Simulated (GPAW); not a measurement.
## Cost against accuracy in the optics of LiCl

Settings are changed, step by step, from a base run on LiCl. The cell comes from an older database entry, whose edges can differ from later determinations, mostly by under a per cent.

Main program and level: GPAW 26.7.0; DFT, LDA, plane-wave PAW (GPAW data sets), scalar-relativistic, RPA, optical limit.

The database entry behind the starting cell differs from later determinations by our own check (0.1 to 0.3 % short, probably kX units), so it need not match the best structure at ambient conditions.

**1. Set-up**

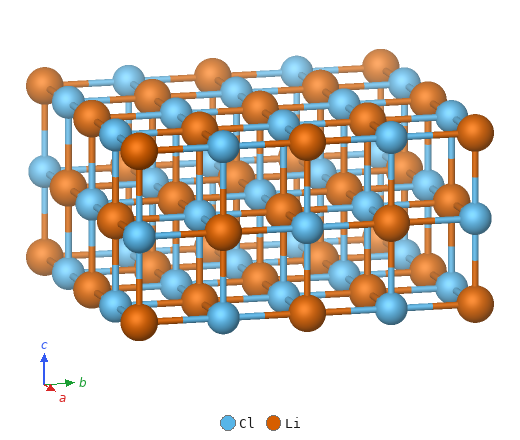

Start, viewed slightly off an axis; chlorine blue, lithium orange. 2×2×1 cells are drawn. This picture shows the conventional cell, with its axes. Some periodic images of atoms are drawn too.

**2. Ground state**

The self-consistent density comes first; it also tells whether there is a gap, which decides the occupations and the need for a Drude term.

This step: DFT, LDA, plane-wave PAW (GPAW data sets), scalar-relativistic, ground state (GPAW 26.7.0).

gs.py

```python
from ase import Atoms
from ase.dft.bandgap import bandgap
from gpaw import GPAW, PW, FermiDirac

atoms = Atoms(['Cl', 'Li'],
              cell=[[0.000000000000, 2.564770000000, 2.564770000000],
                    [2.564770000000, 0.000000000000, 2.564770000000],
                    [2.564770000000, 2.564770000000, 0.000000000000]],
              scaled_positions=[[0.500000000000, 0.500000000000, 0.500000000000],
                                [0.000000000000, 0.000000000000, 0.000000000000]],
              pbc=[True, True, True])
atoms.calc = GPAW(mode=PW(500), xc='LDA', kpts={'size': (8, 8, 8), 'gamma': True},
                  occupations=FermiDirac(0.05), maxiter=150, txt='gs.txt')
print('energy (eV)', atoms.get_potential_energy())
print('Fermi level (eV)', atoms.calc.get_fermi_level())
print('valence electrons', atoms.calc.get_number_of_electrons())
print('gap (eV)', bandgap(atoms.calc, output=None)[0])
print('direct gap (eV)', bandgap(atoms.calc, direct=True, output=None)[0])
atoms.calc.write('gs.gpw')
```

The run is started by

```console
$ OMP_NUM_THREADS=1 python gs.py
```

Numbers of over 12 decimals in the logs are rounded to 6 here.

The log of the run:

```text
__  _  _
 | _ |_)|_||  |
 |__||  | ||/\| - 26.7.0

Versions:
  Python: 3.12.14
  ASE:    3.29.0
  Numpy:  2.5.5
  Scipy:  1.18.1
  Libxc:  7.0.0

Input parameters:
  mode=PW(ecut=500.0),
  kpts=MonkhorstPack(size=(8, 8, 8), gamma=True),
  maxiter=150,
  occupations=Occupations(name='fermi-dirac', width=0.05, fixmagmom=False),
  xc=XC(name='LDA')

Diagonalizing LCAO Hamiltonian
Converting LCAO to pw mode

[...]
|          1 |         0.540 |     2.000 |
|          2 |         0.540 |     2.000 |
[...]
|          6 |        14.697 |     0.000 |
|          7 |        14.697 |     0.000 |

Gap: 5.988 eV
Transition (v -> c):
  (s=0, k=0, n=3, [0.00, 0.00, 0.00]) -> (s=0, k=0, n=4, [0.00, 0.00, 0.00])
No difference between direct/indirect transitions

--- standard output ---
energy (eV) -8.014147
Fermi level (eV) 3.398298
valence electrons 8.0
gap (eV) 5.988259
direct gap (eV) 5.988259
[key lines of the parts left out:]
Converged in 7 steps
Free energy:      -8.014147
dipole moment: (-2.971092, -2.971092, -2.971092)  # |e|*Ang
```

The job ended after 3.8 s (1 thread of Arm Neoverse V1, shared host; peak memory 0.13 GiB).

Read-outs, printed or worked out from the files:

* energy: -8.014 eV
* Fermi energy: 3.398 eV
* gap on the k-mesh: 5.988 eV
* direct gap on the mesh: 5.988 eV
* electrons: 8

There is a gap, 5.99 eV on this mesh (points off the mesh can give less), so no carriers' term is needed.

**3. Bands for the response**

At the fixed density, many empty bands are solved on the mesh of the response, since the spectrum sums over them.

This step: DFT, LDA, plane-wave PAW (GPAW data sets), scalar-relativistic, bands at fixed density (GPAW 26.7.0).

nscf.py

```python
from ase.dft.bandgap import bandgap
from gpaw import GPAW, FermiDirac

calc = GPAW('gs.gpw').fixed_density(kpts={'size': (13, 13, 13), 'gamma': True}, nbands=29, convergence={'bands': 23},
                                    occupations=FermiDirac(0.001), txt='nscf.txt')
print('gap (eV)', bandgap(calc, output=None)[0])
print('direct gap (eV)', bandgap(calc, direct=True, output=None)[0])
print('top band over the Fermi level (eV)', min(calc.get_eigenvalues(kpt=k)[22] for k in range(len(calc.get_ibz_k_points()))) - calc.get_fermi_level())
calc.write('full.gpw', mode='all')
```

The run is started by

```console
$ OMP_NUM_THREADS=1 python nscf.py
```

The log of the run:

```text
Diagonalizing LCAO Hamiltonian
Converting LCAO to pw mode
convergence criteria:
- Maximum integral of absolute [eigenst]ate change: 4e-08 eV^2 / valence electron
maximum number of iterations: 150

SCF iterations
|iter     |      energy | eigst |  dens |
|iter:   1||             | +3.42 |       |
|iter:   2||             | +1.77 |       |
|iter:   3||             | -0.56 |       |
|iter:   4||             | -2.21 |       |
|iter:   5||             | -4.00 |       |
|iter:   6||             | -5.48 |       |
|iter:   7||             | -6.94 |       |
|iter:   8||             | -7.78c|       |
SCF steps: 8
  __  _  _
 | _ |_)|_||  |
 |__||  | ||/\| - 26.7.0

Versions:
  Python: 3.12.14
  ASE:    3.29.0
  Numpy:  2.5.5
  Scipy:  1.18.1
  Libxc:  7.0.0

Input parameters:
  mode=PW(ecut=500.0),
  convergence={'bands': 23},
  gpts=array([20, 20, 20]),
  kpts=MonkhorstPack(size=(13, 13, 13), gamma=True),
  maxiter=150,
  nbands=29,
  occupations=Occupations(name='fermi-dirac', width=0.001, fixmagmom=False),
  parallel={},
  xc=XC(name='LDA')

--- standard output ---
gap (eV) 5.982322
direct gap (eV) 5.988259
top band over the Fermi level (eV) 30.580878
```

Wall time 27 s (1 thread); peak memory 0.18 GiB.

Read-outs, printed or worked out from the files:

```
gap on the k-mesh : 5.982 eV
```

**4. Dielectric function, RPA**

Transitions between filled and empty bands, summed over the zone, give the optical response, so mesh, band count and broadening shape it.

The induced potential is part of this response.

This step: DFT, LDA, plane-wave PAW (GPAW data sets), scalar-relativistic, RPA, optical limit (GPAW 26.7.0).

df.py

```python
from gpaw.response.df import DielectricFunction

df = DielectricFunction('full.gpw', frequencies={'type': 'nonlinear', 'domega0': 0.03, 'omega2': 8},
                        ecut=50,
                        eta=0.1,
                        nbands=23,
                        txt='df.txt')
for direction in ['x']:
    df.get_dielectric_function(xc='RPA', direction=direction, filename=f'df_{direction}.csv')
```

The run is started by

```console
$ OMP_NUM_THREADS=1 python df.py
```

The log of the run:

```text
Using integrator: PointIntegrator
NonLinearFrequencyDescriptor(from 0.000 to 51.418 eV, 469 points)
Nonperiodic BCs:  [False False False]
Using integrator: PointIntegrator
NonLinearFrequencyDescriptor(from 0.000 to 51.418 eV, 469 points)
Nonperiodic BCs:  [False False False]

Calculating chi0 body with:
    Ground state adapter containing:
    Number of spins: 1
    Number of kpoints: 2197
    Number of irreducible kpoints: 84
    Number of completely occupied states: 4
    Number of partially occupied states: 4

    Linear response parametrization:
    q_c: [0.0, 0.0, 0.0]
[...]
Calculating chi0 optical extensions with:
    Ground state adapter containing:
    Number of spins: 1
    Number of kpoints: 2197
    Number of irreducible kpoints: 84
    Number of completely occupied states: 4
    Number of partially occupied states: 4

    Linear response parametrization:
    Number of frequency points: 469
    Planewave cutoff: 50.0
    Number of bands: 23
    Number of planewaves: 27
    Broadening (eta): 0.1
Integrating chi0 head and wings.

Symmetries of q_c:
    Direct symmetries (Uq -> q): 48
    Indirect symmetries (TUq -> q): 0
In total 48 allowed symmetries.

84 groups of equivalent kpoints. 96.176604% reduction.

Integral kind: spectral function wings
```

The job ended after 5.1 s (1 thread; peak memory 0.18 GiB).

This step gave:

```
electronic dielectric constant ε∞, mean over x, y and z (by symmetry where fewer were run) : 2.857
main peak of Im epsilon, first axis                                                        : 8.207 eV
```

The Im ε, E ∥ x has structure finer than the step of the table below, so its rows give means over 1 eV, whole bins alone (the curve runs from 0 to 15.0 eV). Peaks (eV: height): 7.6: 4.43, 8.2: 4.83, 9.0: 4.44, 9.6: 3.61, 10.7: 3.83, 11.7: 3.43.

Values under the direct gap are tails of Lorentzian lines. Im ε, E ∥ x against photon energy; means over each step:

| photon energy (eV) | Im ε, E ∥ x |
| --- | --- |
| 1 | 0.00426 |
| 2 | 0.00934 |
| 3 | 0.0165 |
| 4 | 0.0291 |
| 5 | 0.0596 |
| 6 | 0.384 |
| 7 | 2.87 |
| 8 | 3.69 |
| 9 | 3.55 |
| 10 | 3.25 |
| 11 | 2.97 |
| 12 | 3.16 |
| 13 | 2.69 |
| 14 | 1.34 |

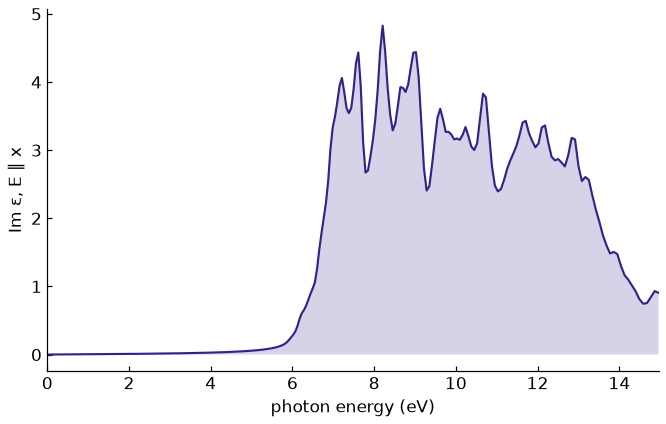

Im ε, E ∥ x, plotted against photon energy.

**5. Local-field cutoff, 130 eV**

Local fields come from the short-wavelength part of the response; the cutoff sets how many plane waves describe it.

df.py, as its differences from that of step 4:

```diff
@@ -3,3 +3,3 @@
 df = DielectricFunction('full.gpw', frequencies={'type': 'nonlinear', 'domega0': 0.03, 'omega2': 8},
-                        ecut=50,
+                        ecut=130,
                         eta=0.1,
```

The run is started by

```console
$ OMP_NUM_THREADS=1 python df.py
```

The log of the run:

```text
Using integrator: PointIntegrator
NonLinearFrequencyDescriptor(from 0.000 to 51.418 eV, 469 points)
Nonperiodic BCs:  [False False False]
Using integrator: PointIntegrator
NonLinearFrequencyDescriptor(from 0.000 to 51.418 eV, 469 points)
Nonperiodic BCs:  [False False False]

Calculating chi0 body with:
    Ground state adapter containing:
    Number of spins: 1
    Number of kpoints: 2197
    Number of irreducible kpoints: 84
    Number of completely occupied states: 4
    Number of partially occupied states: 4

    Linear response parametrization:
    q_c: [0.0, 0.0, 0.0]
[...]
Calculating chi0 optical extensions with:
    Ground state adapter containing:
    Number of spins: 1
    Number of kpoints: 2197
    Number of irreducible kpoints: 84
    Number of completely occupied states: 4
    Number of partially occupied states: 4

    Linear response parametrization:
    Number of frequency points: 469
    Planewave cutoff: 130.0
    Number of bands: 23
    Number of planewaves: 113
    Broadening (eta): 0.1
Integrating chi0 head and wings.

Symmetries of q_c:
    Direct symmetries (Uq -> q): 48
    Indirect symmetries (TUq -> q): 0
In total 48 allowed symmetries.

84 groups of equivalent kpoints. 96.176604% reduction.

Integral kind: spectral function wings
```

It took 7.7 s on 1 thread; peak memory 0.44 GiB.

Numbers from this step:

| Property | Result |
| --- | --- |
| electronic dielectric constant ε∞, mean over x, y and z (by symmetry where fewer were run) | 2.847 |
| main peak of Im epsilon, first axis | 8.217 eV |

The Im ε has structure finer than the step of the table below, so its rows give means over 1 eV, whole bins alone (the curve runs from 0 to 15.0 eV). Peaks (eV: height): base run 7.6: 4.43, 8.2: 4.83, 9.0: 4.44, 9.6: 3.61, 10.7: 3.83, 11.7: 3.43; local-field cutoff, 130 eV 7.6: 4.35, 8.2: 4.86, 9.0: 4.72, 9.6: 3.77, 10.7: 3.83, 11.7: 3.43.

The runs together. Table of Im ε by photon energy; means over each step:

| photon energy (eV) | base run | local-field cutoff, 130 eV |
| --- | --- | --- |
| 1 | 0.00426 | 0.00418 |
| 2 | 0.00934 | 0.00914 |
| 3 | 0.0165 | 0.0161 |
| 4 | 0.0291 | 0.0282 |
| 5 | 0.0596 | 0.0569 |
| 6 | 0.384 | 0.347 |
| 7 | 2.87 | 2.62 |
| 8 | 3.69 | 3.66 |
| 9 | 3.55 | 3.74 |
| 10 | 3.25 | 3.34 |
| 11 | 2.97 | 2.96 |
| 12 | 3.16 | 3.15 |
| 13 | 2.69 | 2.73 |
| 14 | 1.34 | 1.36 |

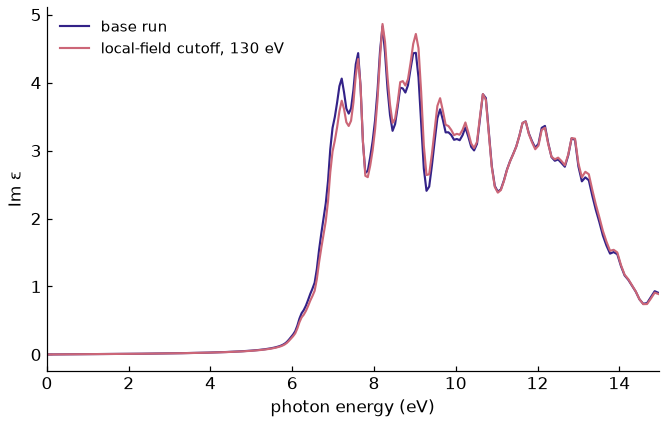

Im ε against photon energy.

ε∞ goes from 2.86 to 2.85 and the main peak hardly moves (8.207 to 8.217 eV), at about the same cost with the bands' step included (this step alone took 7.7 s, against 5.1 s).

**6. Long-range kernel, α = 0.1 with scissors of 0.5 eV**

The long-range kernel −α/q² adds an attraction of electron and hole with one typed parameter; it suits continuum excitons, not bound series.

This step: DFT, LDA, plane-wave PAW (GPAW data sets), scalar-relativistic, linear-response TDDFT with the long-range kernel, α = 0.1, optical limit (GPAW 26.7.0).

df.py

```python
from gpaw.response.df import DielectricFunction

df = DielectricFunction('full.gpw', frequencies={'type': 'nonlinear', 'domega0': 0.03, 'omega2': 8},
                        ecut=50,
                        eta=0.1,
                        nbands=23,
                        eshift=0.5,
                        txt='df.txt')
for direction in ['x']:
    df.get_dielectric_function(xc='LR0.1', direction=direction, filename=f'df_{direction}.csv')
```

The run is started by

```console
$ OMP_NUM_THREADS=1 python df.py
```

The log of the run:

```text
Using integrator: PointIntegrator
NonLinearFrequencyDescriptor(from 0.000 to 51.418 eV, 469 points)
Nonperiodic BCs:  [False False False]
Using integrator: PointIntegrator
NonLinearFrequencyDescriptor(from 0.000 to 51.418 eV, 469 points)
Nonperiodic BCs:  [False False False]

Calculating chi0 body with:
    Ground state adapter containing:
    Number of spins: 1
    Number of kpoints: 2197
    Number of irreducible kpoints: 84
    Number of completely occupied states: 4
    Number of partially occupied states: 4

    Linear response parametrization:
    q_c: [0.0, 0.0, 0.0]
[...]
Calculating chi0 optical extensions with:
    Ground state adapter containing:
    Number of spins: 1
    Number of kpoints: 2197
    Number of irreducible kpoints: 84
    Number of completely occupied states: 4
    Number of partially occupied states: 4

    Linear response parametrization:
    Number of frequency points: 469
    Planewave cutoff: 50.0
    Number of bands: 23
    Number of planewaves: 27
    Broadening (eta): 0.1
Integrating chi0 head and wings.

Symmetries of q_c:
    Direct symmetries (Uq -> q): 48
    Indirect symmetries (TUq -> q): 0
In total 48 allowed symmetries.

84 groups of equivalent kpoints. 96.176604% reduction.

Integral kind: spectral function wings
```

The job ended after 5 s (1 thread; peak memory 0.18 GiB).

Numbers from this step:

| Quantity | Value |
| --- | --- |
| electronic dielectric constant ε∞, mean over x, y and z (by symmetry where fewer were run) | 2.801 |
| main peak of Im epsilon, first axis | 8.701 eV |

The Im ε has structure finer than the step of the table below, so its rows give means over 1 eV, whole bins alone (the curve runs from 0 to 15.0 eV). Peaks (eV: height): base run 7.6: 4.43, 8.2: 4.83, 9.0: 4.44, 9.6: 3.61, 10.7: 3.83, 11.7: 3.43; long-range kernel, α = 0.1 with scissors of 0.5 eV 8.1: 4.57, 8.7: 4.99, 9.5: 4.54, 10.1: 3.64, 11.2: 3.88, 12.2: 3.45.

The runs together. The Im ε by photon energy; means over each step:

| photon energy (eV) | base run | long-range kernel, α = 0.1 with scissors of 0.5 eV |
| --- | --- | --- |
| 1 | 0.00426 | 0.00370 |
| 2 | 0.00934 | 0.00801 |
| 3 | 0.0165 | 0.0139 |
| 4 | 0.0291 | 0.0233 |
| 5 | 0.0596 | 0.0425 |
| 6 | 0.384 | 0.120 |
| 7 | 2.87 | 1.42 |
| 8 | 3.69 | 3.76 |
| 9 | 3.55 | 4.06 |
| 10 | 3.25 | 3.28 |
| 11 | 2.97 | 3.21 |
| 12 | 3.16 | 2.98 |
| 13 | 2.69 | 2.98 |
| 14 | 1.34 | 1.97 |

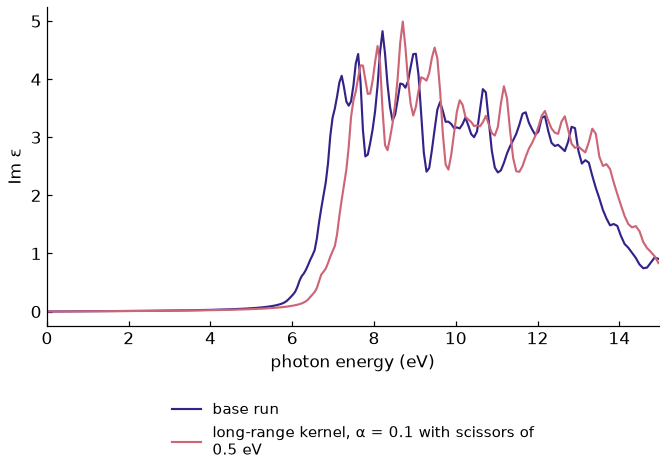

Im ε against photon energy.

ε∞ goes from 2.86 to 2.80 and the main peak goes from 8.21 to 8.70 eV, at about the same cost with the bands' step included (this step alone took 5 s, against 5.1 s). Kernel and scissors change together here, so their effects are mixed.

**7. Another setting tried**

In this try the input is made faulty on purpose, to show what that does.

This step: DFT, LDA, plane-wave PAW (GPAW data sets), scalar-relativistic, linear-response TDDFT with the alda2 kernel, optical limit (GPAW 26.7.0).

df.py

```python
from gpaw.response.df import DielectricFunction

df = DielectricFunction('full.gpw', frequencies={'type': 'nonlinear', 'domega0': 0.03, 'omega2': 8},
                        ecut=50,
                        eta=0.1,
                        nbands=23,
                        txt='df.txt')
for direction in ['x']:
    df.get_dielectric_function(xc='ALDA2', direction=direction, filename=f'df_{direction}.csv')
```

The run is started by

```console
$ OMP_NUM_THREADS=1 python df.py
```

The log of the run:

```text
Using integrator: PointIntegrator
NonLinearFrequencyDescriptor(from 0.000 to 51.418 eV, 469 points)
Nonperiodic BCs:  [False False False]
Using integrator: PointIntegrator
NonLinearFrequencyDescriptor(from 0.000 to 51.418 eV, 469 points)
Nonperiodic BCs:  [False False False]

Calculating chi0 body with:
    Ground state adapter containing:
    Number of spins: 1
    Number of kpoints: 2197
    Number of irreducible kpoints: 84
    Number of completely occupied states: 4
    Number of partially occupied states: 4

    Linear response parametrization:
    q_c: [0.0, 0.0, 0.0]
    Number of frequency points: 469
    Planewave cutoff: 50.0
    Number of bands: 23
    Number of planewaves: 27
    Broadening (eta): 0.1

Integrating chi0 body.

Symmetries of q_c:
    Direct symmetries (Uq -> q): 48
    Indirect symmetries (TUq -> q): 0
In total 48 allowed symmetries.

84 groups of equivalent kpoints. 96.176604% reduction.

Integral kind: spectral function

Calculating chi0 optical extensions with:
    Ground state adapter containing:
    Number of spins: 1
    Number of kpoints: 2197
    Number of irreducible kpoints: 84
    Number of completely occupied states: 4
    Number of partially occupied states: 4

    Linear response parametrization:
    Number of frequency points: 469
    Planewave cutoff: 50.0
    Number of bands: 23
    Number of planewaves: 27
    Broadening (eta): 0.1
Integrating chi0 head and wings.

Symmetries of q_c:
    Direct symmetries (Uq -> q): 48
    Indirect symmetries (TUq -> q): 0
In total 48 allowed symmetries.

84 groups of equivalent kpoints. 96.176604% reduction.

Integral kind: spectral function wings

--- standard output ---
[traceback left out]
AssertionError
```

The job ended after 5 s (1 thread; peak memory 0.18 GiB).

The run ended with an error.

The fault put into the input: a kernel that the program lacks.

The cure is a kernel that the program knows, such as RPA or ALDA.

(Part 1 of 2 ends here.)

[Machine, clock and banner lines and Python warnings are left out of the logs.]

[Logs are printed without paths, hosts, clocks, repeated set-up lines and the standing remarks that a program may print on its own settings, such as how far it seeks lower states.]

[Hosts, paths, dates, database ids (printed as entryN), source tags and the programs' standing remarks are cut or masked in the printed files.]
